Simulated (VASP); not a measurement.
# WS₂: electron bands by rev-vdW-DF2 and TB-mBJ

Tungstenite (WS₂) in the hexagonal space group P6₃/mmc, a = 3.167 Å and c = 12.360 Å. The same cell and path were run with rev-vdW-DF2 and TB-mBJ in VASP. Each set has its zero at its own valence-band top.

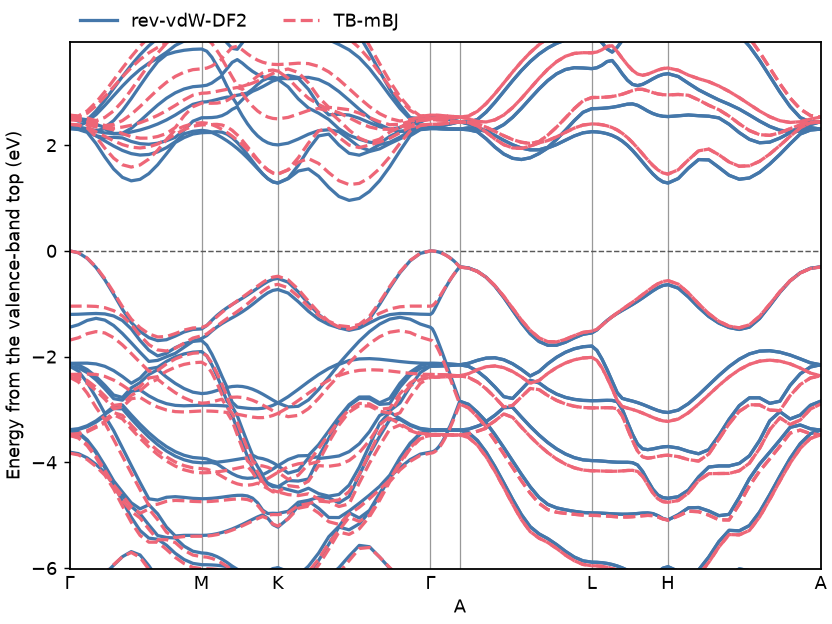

```
 functional  gap on the path (eV)  smallest vertical gap (eV)  valence top                               conduction bottom
rev-vdW-DF2                  0.96                        1.81            Γ  between K and Γ (about 47 % of the way from K)
     TB-mBJ                  1.25                        1.93            Γ  between K and Γ (about 47 % of the way from K)
```

TB-mBJ gives the widest gap on this path, 1.25 eV, and rev-vdW-DF2 the narrowest, 0.96 eV: 0.29 eV apart. Both band edges stay at the same points. The run leaves out spin–orbit coupling, which for W splits and shifts bands noticeably.

Values given without a source come from calculations.

Wall times of the underlying runs (VASP, SCF and bands, WS2, 6 atoms, k-mesh 10×10×3, cutoff 400 eV), all on 4 MPI ranks of AMD EPYC 9R14 (Zen 4), shared host:

| level | wall time |
| --- | --- |
| rev-vdW-DF2 | 1.9 min |
| TB-mBJ | 3.1 min |
